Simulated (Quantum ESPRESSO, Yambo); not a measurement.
CdS (Hawleyite), treated twice.

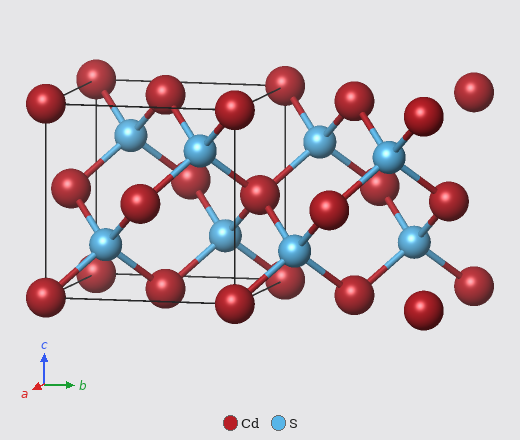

The structure (cadmium red, sulfur blue). Bonds to atoms that aren't drawn are left out. 1×2×1 conventional cells are drawn. Some periodic images of atoms are drawn too.

```xyz
2
Lattice="0.0000 2.9165 2.9165 2.9165 0.0000 2.9165 2.9165 2.9165 0.0000" Properties=species:S:1:pos:R:3 pbc="T T T"
Cd    0.0000    0.0000    0.0000
S     1.4582    1.4583    1.4582
```

The cell and positions come from the Crystallography Open Database and are kept as given unless a step says otherwise.

The first (Yambo, G0W0 on PBE, norm-conserving files, 4×4×4 mesh, 142 bands, screening to 142.9 eV, Godby-Needs plasmon pole) moved the gap on the mesh from 1.14 eV to 2.14 eV.

**Question.** What gap does the second give (Yambo, one-shot COHSEX on PBE, norm-conserving files, 4×4×4 mesh, 142 bands, screening to 142.9 eV, static)?

2.78 eV, that is +0.65 eV from the first. The static limit lacks the factor Z and usually overshoots.

In the one-shot COHSEX run levels were corrected at 1 k point alone, so a gap called «on the mesh» is the least over those, and an edge elsewhere would be missed.

The 4×4×4 mesh is coarse for this cell, which bears on the long-range parts of exchange and screening.

Wall times in the study that this comes from, which may hold more runs than are used here (PBE, CdS, 2 atoms, cutoff 94 Ry), all on 4 MPI ranks of Arm Neoverse V1, shared host:

| program | run | k-mesh | bands | wall time |
| --- | --- | --- | --- | --- |
| Quantum ESPRESSO's pw.x | SCF | 6×6×6 | – | 9.2 s |
| Quantum ESPRESSO's pw.x | states at fixed density | 4×4×4 | 331 | 50 s |

Each time is that of one step. Some steps read the files of earlier runs, which need not all be listed here.

[Paths, hosts, dates, memory and timing lines, banners, echoed tables and standing remarks are left out of the program output.]

[Logs are printed without paths, hosts, clocks, repeated set-up lines and the standing remarks that a program may print on its own settings, such as how far it seeks lower states.]

[Runs of the session that timed out or met a known fault of the program may be left out.]

[Hosts, paths, dates, database ids (printed as entryN), source tags and the programs' standing remarks are cut or masked in the printed files.]

[This study's Quantum ESPRESSO runs used version 7.5.]
